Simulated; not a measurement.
**MoPbO4: muon and muonium states**

Aim: the sites at which an implanted muon comes to rest in MoPbO4, and what a muon-spin experiment would see there. The muon is a hydrogen atom in the runs.

Main program and level: unnamed code; DFT, PBE, plane-wave PAW, PAW set soft_2, spin-polarised where the cell is neutral, scalar-relativistic.

### 1. Set-up

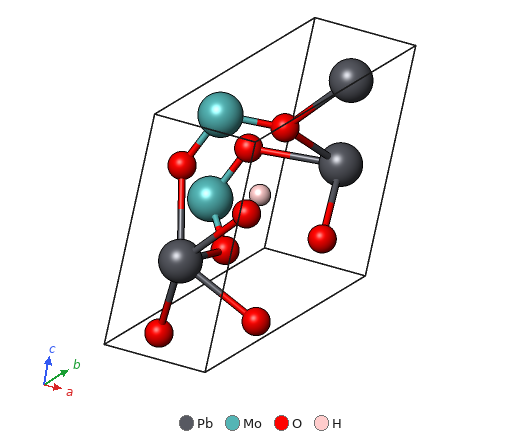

The cell as given, from a free direction (lead dark grey, molybdenum teal, oxygen red, hydrogen pink). Some periodic images of atoms are drawn too.

The cell holds 13 atoms: 2 Pb, 2 Mo, 8 O and 1 H. Cell: a = 5.431 Å, b = 5.431 Å, c = 7.169 Å, α = 67.7°, β = 67.7°, γ = 90.0°. It derives from MoPbO4 (Wulfenite). Nearest the centre at fractional (0.698, 0.757, 0.568): H13 at 0.00 Å, O11 at 2.12 Å, O10 at 2.14 Å, O12 at 2.16 Å, O5 at 2.23 Å, O9 at 2.31 Å, Pb2 at 2.53 Å, O7 at 2.62 Å. The cell carries charge +1.

### 2. Start at (0.698, 0.757, 0.568), cell charge +1

The muon is put into a void, 2.12 Å from the nearest atom. The cell has one electron fewer, as for a bare positive muon.

Input file input.yaml:

```yaml
crystal:
  lattice:
    - [5.4312, 0.0, 0.0]
    - [0.0, 5.4312, 0.0]
    - [2.7156, 2.7156, 6.05325]
  atoms:
    - { symbol: Pb, position: [0.0, 0.0, 0.0] }
    - { symbol: Pb, position: [0.75, 0.25, 0.5] }
    - { symbol: Mo, position: [0.5, 0.5, 0.0] }
    - { symbol: Mo, position: [0.25, 0.75, 0.5] }
    - { symbol: O, position: [0.3055, 0.9041, 0.6622] }
    - { symbol: O, position: [0.6541, 0.2823, 0.1622] }
    - { symbol: O, position: [0.0323, 0.4337, 0.6622] }
    - { symbol: O, position: [0.1837, 0.5555, 0.1622] }
    - { symbol: O, position: [0.4445, 0.3459, 0.8378] }
    - { symbol: O, position: [0.0959, 0.9677, 0.3378] }
    - { symbol: O, position: [0.7177, 0.8163, 0.8378] }
    - { symbol: O, position: [0.5663, 0.6945, 0.3378] }
    - { symbol: H, position: [0.69836, 0.75718, 0.56813] }
total_charge: 1
kpoints:
  mp_grid: { grid: [2, 2, 2] }
scf:
  lower_state_search: "off"
  occupations: { method: fermi_dirac, width: 0.02 }
hamiltonian:
  xc: pbe
output:
  efg:
    contact_densities: true
    quadrupole_moments_barn: { Mo: -0.022, O: -0.02558 }
  forces: true
# [... lines on directions and stored grids left out ...]
relax:
  f_tol: 0.03
  max_steps: 35
```

Launch:

```
$ dft run input.yaml --threads 4 --pin off --max-ram 8192MiB --backend cpu --events-out ev --progress --plain --runs-dir out
```

Numbers of over 12 decimals in the logs are rounded to 6 here.

The log of the run:

```text
Mo, Pb: output.efg is read without spin–orbit coupling, which moves field gradients at and beside such atoms by some per cent and up to a factor of two; PAW files take it under magnetization.noncollinear and magnetization.spin_orbit
Engine: dft, aarch64-unknown-linux-gnu
Pseudopotentials: kind: paw
Pseudopotential: Pb, paw, valence charge 14, recommended cutoff 420 eV (normal), Pb.paw
Pseudopotential: Mo, paw, valence charge 14, recommended cutoff 420 eV (normal), Mo.paw
Pseudopotential: O, paw, valence charge 6, recommended cutoff 420 eV (normal), O.paw
Pseudopotential: H, paw, valence charge 1, recommended cutoff 420 eV (normal), H.paw
Functional definition: PBE
  parameter kappa = 0.804
  parameter beta = 0.066725
  exchange = pbe_x(kappa = kappa, mu = beta*pi^2/3)
  correlation = pbe_c(beta = beta)
Crystal: 13 atoms, lattice volume = 178.558 Å³
Basis set: ecut = 420 eV, 3469 PW (Γ), exchange–correlation on 80×80×96 points (8 copies of the dense FFT grid, shifted against one another)
Bands: 65, of which v1, the nominal top of the filled ones, is band 52 counted from 1 (51 counted from 0)
Symmetry: 1 space group operations
Space group: P1 (ITA 1), of the structure as read, at distance tolerance 5.6e-5 Å
k-points: 8
Non-local potential: Pb, projectors of the file, l = 0: 2, l = 1: 2, l = 2: 2, l = 3: 2
Non-local potential: Mo, projectors of the file, l = 0: 3, l = 1: 2, l = 2: 2, l = 3: 1
Non-local potential: O, projectors of the file, l = 0: 2, l = 1: 2, l = 2: 1
Non-local potential: H, projectors of the file, l = 0: 2, l = 1: 1
PAW form: soft (Blöchl's): semilocal exchange-correlation on the pseudo side does not see the compensation charge
PAW one-centre angular grid: Pb, 590 points (default); XC on 64 Gauss nodes
PAW one-centre angular grid: Mo, 590 points (default); XC on 64 Gauss nodes
PAW one-centre angular grid: O, 110 points (default); XC on 64 Gauss nodes
PAW one-centre angular grid: H, 110 points (default); XC on 64 Gauss nodes
Initial density: superposition of atomic densities (neutral atoms scaled as one to the charged cell's electrons: chi_scale 0, normalization atom), corrected by the library's trained network
Initial wavefunctions: pseudopotential atomic-orbital guess
Functional: x = pbe(κ = 0.804, μ = 0.219515), c = pbe(β = 0.066725)
SCF iter   1: F=—  HF=-38288.933597 eV  |F-HF|=—  |Δ(HF+E_count)|=         —  Δρ=3.28e-2  dr2=3.11e0  ethr=1.77e-3  ⟨swp⟩=6.0  Hψ=2158  notcnv=0
preconditioner: auto → Resta (q_TF=auto, 2.493 Å⁻¹)  ε∞=5.1  [insulator: Δε(μ)=1.680 eV  Ē_g=12.873 eV  σ=0.020 eV  W_gap=1.00  n_scr=36 (ndim 8)  ℏωp=26.1 eV  f_vac=0.036  D(μ)=0.00/eV (n_scr^D=0)  ε∞_Penn≈5.1]
[...]
relax step  21: F+E_penalty+E_count = -38291.35419785 eV  Δ(F+E_penalty+E_count) = -3.857e-4 eV  max|allowed force component| = 2.125e-2 eV/Å  Δτ_max = 0.0094 Å  (7 SCF iters, accepted)
NSCF: frozen V_eff on 8 k-points
[...]
SCF converged after 7 iterations
Free energy (F): -38291.354198 eV
Harris-Foulkes:  -38291.354198 eV  (|F-HF|=1.16e-8)
Internal energy: -38291.354198 eV  (E = F + TS)
E sigma→0 (E₀):  -38291.354198 eV
Fermi energy:    8.659505 eV
[...]
--- Forces (eV/Å), atoms counted from 1 ---
  atom   1  Pb    -0.00210142    -0.00036659    -0.00301718
  atom   2  Pb    -0.00221002     0.00005370    -0.00387604
  atom   3  Mo     0.00666628     0.00170005    -0.00394824
  atom   4  Mo    -0.01047152    -0.00238291    -0.00136600
  atom   5  O     -0.01700185    -0.01688004    -0.00724368
  atom   6  O      0.00014368    -0.01638293     0.01534685
  atom   7  O      0.02125838     0.01629988     0.00169588
  atom   8  O     -0.00727464     0.00652259     0.00877361
  atom   9  O     -0.00325345    -0.00834508    -0.00443481
  atom  10  O      0.00957269    -0.00093556     0.00276395
  atom  11  O      0.00244764     0.01359113    -0.00846306
  atom  12  O     -0.01528249     0.00247061     0.00447517
  atom  13  H      0.01758119     0.00466465    -0.00070460
  max |Σ_I F_I| component: 7.45e-5 eV/Å
--- PAW observables at the nuclei: V_zz in 10²¹ V/m², potentials from the cell's mean, atoms counted from 1 ---
[...]
atom  12  O  V_zz =    +2.639637   η = 0.7994   by run symmetry: allowed   C_q = -1.6327 MHz
            electrostatic potential = -624.428756 V   contact ρ = 2159.731334 e/Å³
  atom  13  H  V_zz =    +3.315129   η = 0.0326   by run symmetry: allowed
            electrostatic potential = -41.954961 V   contact ρ = 2.857146 e/Å³
--- Band table (eV; the first three rows and the last of 8) ---
  k-point 0: bands = [... 48 lower, 6.2993, 6.4739, 6.6068, 6.9129, 9.9372, 10.5554, 10.9079, 11.3920, ... 9 higher]
  k-point 1: bands = [... 48 lower, 6.2616, 6.4747, 6.5927, 6.8347, 10.3176, 10.4240, 11.1596, 11.2254, ... 9 higher]
  k-point 2: bands = [... 48 lower, 6.2700, 6.4296, 6.8471, 7.2373, 9.9519, 10.2762, 10.7694, 11.2529, ... 9 higher]
  k-point 7: bands = [... 48 lower, 6.3882, 6.4069, 6.9849, 7.1903, 10.3241, 10.4650, 10.9405, 11.1527, ... 9 higher]
--- Relaxed structure (21 steps of the walk, 21 accepted, 0 SCFs on fresh bases) ---
  F+E_penalty+E_count = -38291.35419785 eV   max|allowed force component| = 2.125e-2 eV/Å
  atoms:
    - { symbol: Pb, position: [-0.0077009, 0.010743, -0.022518] }
    - { symbol: Pb, position: [0.737317, 0.264500, 0.509885] }
    - { symbol: Mo, position: [0.455065, 0.473835, 0.032928] }
    - { symbol: Mo, position: [0.285045, 0.784540, 0.487954] }
    - { symbol: O, position: [0.305531, 0.885445, 0.687542] }
    - { symbol: O, position: [0.525659, 0.219077, 0.249597] }
    - { symbol: O, position: [0.077253, 0.470282, 0.623801] }
    - { symbol: O, position: [0.139532, 0.572517, 0.152794] }
    - { symbol: O, position: [0.437982, 0.316552, 0.860752] }
    - { symbol: O, position: [0.043334, 0.961539, 0.352607] }
    - { symbol: O, position: [0.711079, 0.759628, 0.878447] }
    - { symbol: O, position: [0.607464, 0.707673, 0.353309] }
    - { symbol: H, position: [0.880801, 0.830850, 0.401033] }
```

It took 47 s on 4 threads of Arm Neoverse V1, shared host; peak memory 0.68 GiB.

Step by step:

```
step  energy less that of the first step (eV)  largest force component (eV/Å)
   1                                   0.0000                          1.3755
   2                                  -0.4024                          0.6336
   3                                  -0.9201                          1.9255
   4                                  -1.6342                          2.5238
   5                                  -2.3341                          1.9580
   6                                  -2.7645                          1.1700
   7                                  -2.9290                          0.9002
   8                                  -3.0069                          0.8645
   9                                  -3.0476                          0.3779
  10                                  -3.0975                          0.4695
  11                                  -3.1372                          0.3999
  12                                  -3.1703                          0.1545
  13                                  -3.2019                          0.3775
  14                                  -3.2468                          0.2043
  15                                  -3.3008                          0.5417
  16                                  -3.3571                          0.4325
  17                                  -3.3626                          0.2632
  18                                  -3.3726                          0.3504
  19                                  -3.3838                          0.1085
  20                                  -3.3874                          0.0461
  21                                  -3.3877                          0.0213
```

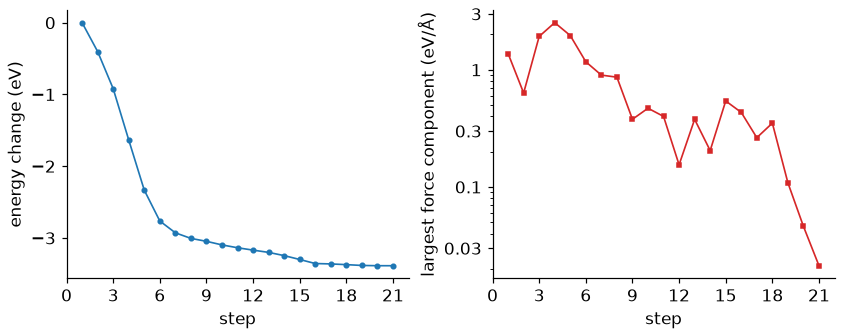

Energy and largest force along the relaxation.

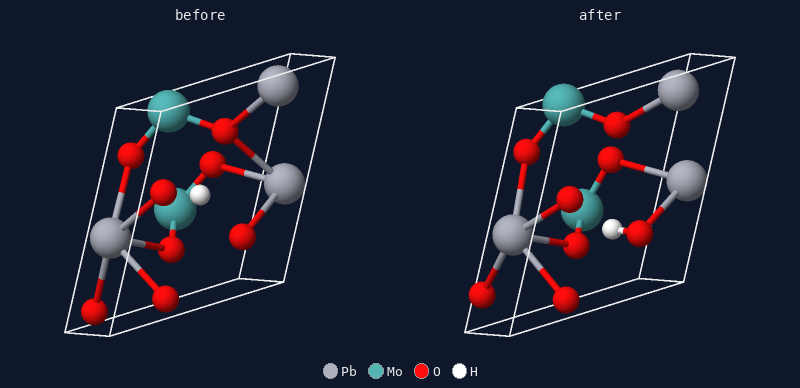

Before and after, at one scale.

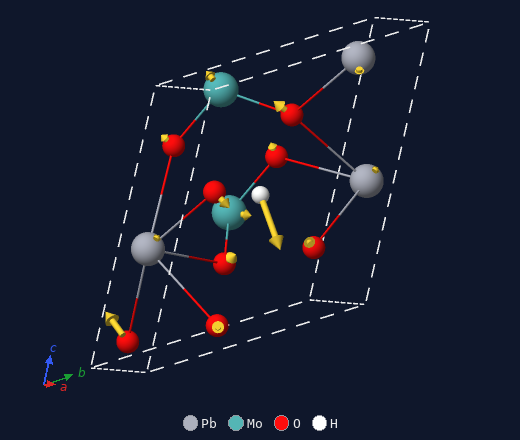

Displacements in the relaxation, exaggerated; the longest in the cell stands for 1.15 Å. Some periodic images of atoms are drawn too.

The atoms that moved most (Å):

```
atom      dx      dy      dz  length
 H13   0.537  -0.054  -1.011   1.146
  O6  -0.460  -0.106   0.529   0.709
 O11   0.074  -0.197   0.246   0.324
 O12   0.266   0.114   0.094   0.304
  O7   0.140   0.094  -0.232   0.287
  O8  -0.265   0.067  -0.057   0.280
 O10  -0.245   0.007   0.090   0.261
 Mo3  -0.155  -0.053   0.199   0.258
```

The relaxed structure:

```
Pb Mo O H
1.0
     5.43120    0.00000    0.00000
     0.00000    5.43120    0.00000
     2.71560    2.71560    6.05325
Pb Mo O H
2 2 8 1
Direct
  0.99230 0.01074 0.97748
  0.73732 0.26450 0.50988
  0.45506 0.47384 0.03293
  0.28504 0.78454 0.48795
  0.30553 0.88544 0.68754
  0.52566 0.21908 0.24960
  0.07725 0.47028 0.62380
  0.13953 0.57252 0.15279
  0.43798 0.31655 0.86075
  0.04333 0.96154 0.35261
  0.71108 0.75963 0.87845
  0.60746 0.70767 0.35331
  0.88080 0.83085 0.40103
```

Nearest to the muon at the end: O 0.99 Å, O 1.82 Å, Mo 2.49 Å, O 2.54 Å, Pb 2.63 Å, O 2.67 Å. The second moment of the nuclear dipoles gives a zero-field width Δ of 0.027 μs⁻¹, carried by rare isotopes, so the decay isn't the Gaussian Kubo-Toyabe form.

### 3. Start at (0.698, 0.757, 0.568), neutral cell

The muon is put into a void, 2.12 Å from the nearest atom. The cell keeps the electron, as for muonium.

input.yaml, as its differences from that of step 2:

```diff
@@ -18,4 +18,5 @@
     - { symbol: O, position: [0.5663, 0.6945, 0.3378] }
-    - { symbol: H, position: [0.69836, 0.75718, 0.56813] }
-total_charge: 1
+    - { symbol: H, position: [0.69836, 0.75718, 0.56813], spin: 0.8 }
+magnetization:
+  spin_polarized: true
 kpoints:
```

The log of the run:

```text
[...]
Crystal: 13 atoms, lattice volume = 178.558 Å³
Basis set: ecut = 420 eV, 3469 PW (Γ), exchange–correlation on 80×80×96 points (8 copies of the dense FFT grid, shifted against one another)
Bands: 66, of which v1, the nominal top of the filled ones, is band 53 counted from 1 (52 counted from 0)
Symmetry: 1 space group operations
[...]
k-points: 8
[...]
Starting moments: Σ|m| = 0.8 μB on 1 of 13 sites
[...]
SCF iter   1: F=—  HF=-38283.938899 eV  |F-HF|=—  |Δ(HF+E_count)|=         —  Δρ=5.39e-2 (↑5.39e-2 ↓5.09e-2)  dr2=2.26e1  dr2_m=3.58e-2  M=1.000 μB ∫|m|=1.003 μB  β_m=1.00  ethr=3.10e-3  ⟨swp⟩=6.0  Hψ=4024  notcnv=0
[...]
spin=Collinear: Resta preconditioning applied to the charge; magnetization (m = ρ↑ − ρ↓) channel mixes plain (no charge-response kernel on spin).
[...]
--- Band table (eV; the first three rows and the last of 16) ---
[...]
--- Relaxed structure (9 steps of the walk, 9 accepted, 0 SCFs on fresh bases) ---
  F+E_penalty+E_count = -38279.74145377 eV   max|allowed force component| = 2.967e-2 eV/Å
  atoms:
    - { symbol: Pb, position: [-0.00310625, -0.00470256, 0.00102397] }
    - { symbol: Pb, position: [0.744611, 0.240874, 0.505819] }
    - { symbol: Mo, position: [0.487643, 0.483738, 0.018435] }
    - { symbol: Mo, position: [0.254167, 0.748555, 0.492170] }
    - { symbol: O, position: [0.288540, 0.909497, 0.657364] }
    - { symbol: O, position: [0.662989, 0.268598, 0.165892] }
    - { symbol: O, position: [0.020302, 0.442115, 0.659745] }
    - { symbol: O, position: [0.171477, 0.542370, 0.182852] }
    - { symbol: O, position: [0.435156, 0.353342, 0.840390] }
    - { symbol: O, position: [0.137810, 0.984427, 0.305543] }
    - { symbol: O, position: [0.692857, 0.807534, 0.864795] }
    - { symbol: O, position: [0.573303, 0.674088, 0.345354] }
    - { symbol: H, position: [0.732611, 0.806745, 0.528747] }
[key lines of the parts left out:]
SCF converged after 7 iterations
Magnetization: 1.0000 μB (53.0000 up, 52.0000 down)
Free energy (F): -38279.741454 eV
Fermi energy:    9.046546 eV
```

Wall time 35 s (4 threads); peak memory 0.74 GiB; 2.1 min of CPU time.

The steps of the relaxation:

```
step  energy less that of the first step (eV)  largest force component (eV/Å)
   1                                   0.0000                          0.4797
   2                                  -0.0784                          0.2312
   3                                  -0.0983                          0.1350
   4                                  -0.1036                          0.0996
   5                                  -0.1088                          0.0616
   6                                  -0.1112                          0.0821
   7                                  -0.1127                          0.0476
   8                                  -0.1132                          0.0302
   9                                  -0.1134                          0.0297
```

The atoms that moved most (Å):

```
atom      dx      dy      dz  length
 H13   0.079   0.162  -0.238   0.299
 O10   0.140   0.003  -0.195   0.240
 O11  -0.062   0.026   0.163   0.177
  O8  -0.010  -0.015   0.125   0.126
 Mo3  -0.017  -0.038   0.112   0.119
 O12   0.059  -0.090   0.046   0.117
  O5  -0.105   0.016  -0.029   0.110
  O6   0.058  -0.064   0.022   0.090
```

Final coordinates:

```
Pb Mo O H
1.0
     5.43120    0.00000    0.00000
     0.00000    5.43120    0.00000
     2.71560    2.71560    6.05325
Pb Mo O H
2 2 8 1
Direct
  0.99689 0.99530 0.00102
  0.74461 0.24087 0.50582
  0.48764 0.48374 0.01843
  0.25417 0.74856 0.49217
  0.28854 0.90950 0.65736
  0.66299 0.26860 0.16589
  0.02030 0.44211 0.65975
  0.17148 0.54237 0.18285
  0.43516 0.35334 0.84039
  0.13781 0.98443 0.30554
  0.69286 0.80753 0.86480
  0.57330 0.67409 0.34535
  0.73261 0.80675 0.52875
```

Nearest to the muon at the end: O 2.12 Å, O 2.14 Å, Pb 2.30 Å, O 2.34 Å, O 2.38 Å, O 2.60 Å. The cell keeps 1.00 μB; muon coupling A_iso 4016 MHz.

### 4. Start at (0.402, 0.836, 0.557), cell charge +1

The muon is put 0.94 Å from its nearest atom, a rough guess at a bonding site. The cell has one electron fewer, as for a bare positive muon.

input.yaml, as its differences from that of step 3:

```diff
@@ -18,5 +18,4 @@
     - { symbol: O, position: [0.5663, 0.6945, 0.3378] }
-    - { symbol: H, position: [0.69836, 0.75718, 0.56813], spin: 0.8 }
-magnetization:
-  spin_polarized: true
+    - { symbol: H, position: [0.40154, 0.83607, 0.55732] }
+total_charge: 1
 kpoints:
@@ -33,3 +32,2 @@
   forces: true
-# [... lines on directions and stored grids left out ...]
 relax:
```

The log of the run:

```text
[...]
Crystal: 13 atoms, lattice volume = 178.558 Å³
Basis set: ecut = 420 eV, 3469 PW (Γ), exchange–correlation on 80×80×96 points (8 copies of the dense FFT grid, shifted against one another)
Bands: 65, of which v1, the nominal top of the filled ones, is band 52 counted from 1 (51 counted from 0)
Symmetry: 1 space group operations
[...]
k-points: 8
[...]
SCF iter   1: F=—  HF=-38284.615752 eV  |F-HF|=—  |Δ(HF+E_count)|=         —  Δρ=2.39e-2  dr2=1.22e0  ethr=1.77e-3  ⟨swp⟩=6.2  Hψ=2190  notcnv=0
[...]
SCF iter   9: F=-38284.213723 eV  HF=-38284.213726 eV  |F-HF|=3.25e-6  |Δ(HF+E_count)|=   3.59e-6  Δρ=6.97e-5  dr2=9.56e-6  ethr=2.16e-8  ⟨swp⟩=3.0  Hψ=1697  notcnv=0
SCF 1 converged in 9 iterations: F = -38284.213723 eV  dr2 = 9.56e-6
[...]
atom  13  H  V_zz =    +2.706274   η = 0.0548   by run symmetry: allowed
            electrostatic potential = -41.532027 V   contact ρ = 2.719587 e/Å³
--- Relaxed structure (15 steps of the walk, 14 accepted, 0 SCFs on fresh bases) ---
  F+E_penalty+E_count = -38291.24575836 eV   max|allowed force component| = 2.797e-2 eV/Å
  atoms:
    - { symbol: Pb, position: [-0.011552, 0.00833976, -0.011492] }
    - { symbol: Pb, position: [0.767206, 0.283784, 0.466922] }
    - { symbol: Mo, position: [0.489565, 0.478862, 0.00305101] }
    - { symbol: Mo, position: [0.243074, 0.744909, 0.478160] }
    - { symbol: O, position: [0.299775, 0.903486, 0.654721] }
    - { symbol: O, position: [0.680934, 0.286916, 0.144897] }
    - { symbol: O, position: [0.027229, 0.432321, 0.642084] }
    - { symbol: O, position: [0.188662, 0.556534, 0.173183] }
    - { symbol: O, position: [0.414837, 0.322281, 0.849834] }
    - { symbol: O, position: [0.103224, 0.979286, 0.316588] }
    - { symbol: O, position: [0.685839, 0.800200, 0.805211] }
    - { symbol: O, position: [0.565075, 0.694599, 0.328167] }
    - { symbol: H, position: [0.447672, 0.844554, 0.705993] }
[key lines of the parts left out:]
SCF converged after 8 iterations
Free energy (F): -38291.245758 eV
Fermi energy:    8.782486 eV
```

Elapsed: 29 s, on 4 threads; peak memory 0.68 GiB; 95 s of CPU time.

Step by step:

```
step  energy less that of the first step (eV)  largest force component (eV/Å)
   1                                   0.0000                         20.6161
   2                                  -4.0342                          8.5117
   3                                  -5.5764                          3.4486
   4                                  -6.2425                          1.4594
   5                                  -6.5496                          1.3321
   6                                  -6.7525                          1.1395
   7                                  -6.8716                          1.2142
   8                                  -6.9258                          0.8562
   9                                  -7.0010                          0.5430
  10                                  -6.9659                          0.9543
  11                                  -7.0275                          0.1892
  12                                  -7.0299                          0.0396
  13                                  -7.0307                          0.0313
  14                                  -7.0315                          0.0378
  15                                  -7.0320                          0.0280
```

Relaxation step 10 was tried and not accepted.

The atoms that moved most (Å):

```
atom      dx      dy      dz  length
 H13   0.654   0.450   0.900   1.200
 O11  -0.262  -0.176  -0.197   0.372
 Pb2   0.004   0.094  -0.200   0.221
 Mo4  -0.097  -0.087  -0.132   0.186
  O9  -0.128  -0.096   0.073   0.176
  O7  -0.082  -0.062  -0.122   0.159
  O6   0.099  -0.022  -0.105   0.146
 O10  -0.018   0.005  -0.128   0.130
```

Nearest to the muon at the end: O 1.01 Å, O 1.67 Å, Mo 2.39 Å, Mo 2.50 Å, Pb 2.51 Å, O 2.60 Å. The second moment of the nuclear dipoles gives a zero-field width Δ of 0.028 μs⁻¹, carried by rare isotopes, so the decay isn't the Gaussian Kubo-Toyabe form.

(Continued in part 2 of 2.)

[Logs are printed without paths, hosts, clocks, repeated set-up lines and the standing remarks that a program may print on its own settings, such as how far it seeks lower states.]

[Hosts, paths, dates, database ids (printed as entryN), source tags and the programs' standing remarks are cut or masked in the printed files.]
